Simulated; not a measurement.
# Which transitions make the dielectric constant of InP?

InP (space group F4̄3m, No. 216), with a = 5.861 Å. The program computed the response with PBE, from independent transitions between the bands, on a mesh of 6 × 6 × 6 k-points, with Gaussian lines of 0.25 eV full width.

By the Kramers–Kronig relation, ε₂ at all energies fixes ε₁ at zero, which with the ions held still is ε∞.

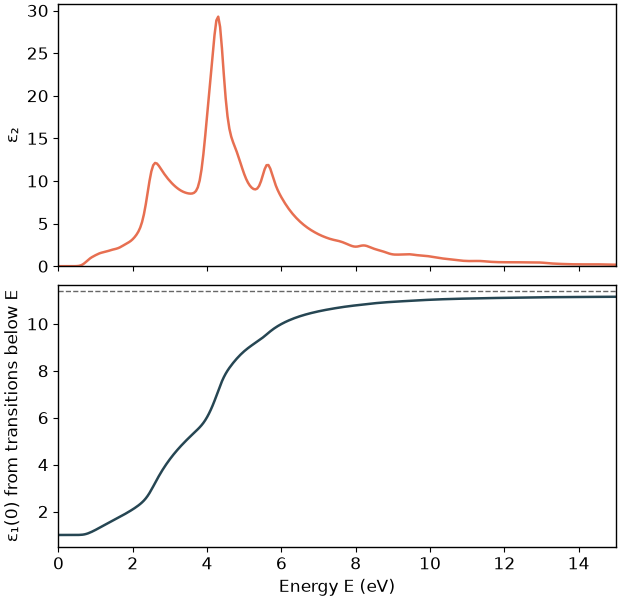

The lower curve adds up the transitions by ε₁(0) = 1 + (2/π) ∫ ε₂(E)/E dE, from zero to the energy on the axis. The dashed line marks where the run's own curve of ε₁ starts, 11.40. Half of what exceeds 1 is reached at 4.1 eV; transitions above 8 eV add 0.61. The integral ends at 11.16, so a small part comes from transitions beyond the plot. Weighted with E instead of 1/E, the same integral counts electrons: up to 15 eV it comes to 7.3 electrons for each InP.

Without local fields ε∞ as a rule comes out larger than with them. Excitons are missing, so measured absorption is stronger near its onset. PBE as a rule gives too small a gap, and with it too large a dielectric constant. Spin–orbit coupling, sizeable for In, isn't included.

Run time: 3.5 s on 4 threads of Arm Neoverse V1, shared host (SCF and optical response, PBE, InP, 2 atoms, k-mesh 7×7×7, cutoff 420 eV, dense mesh 6×6×6).
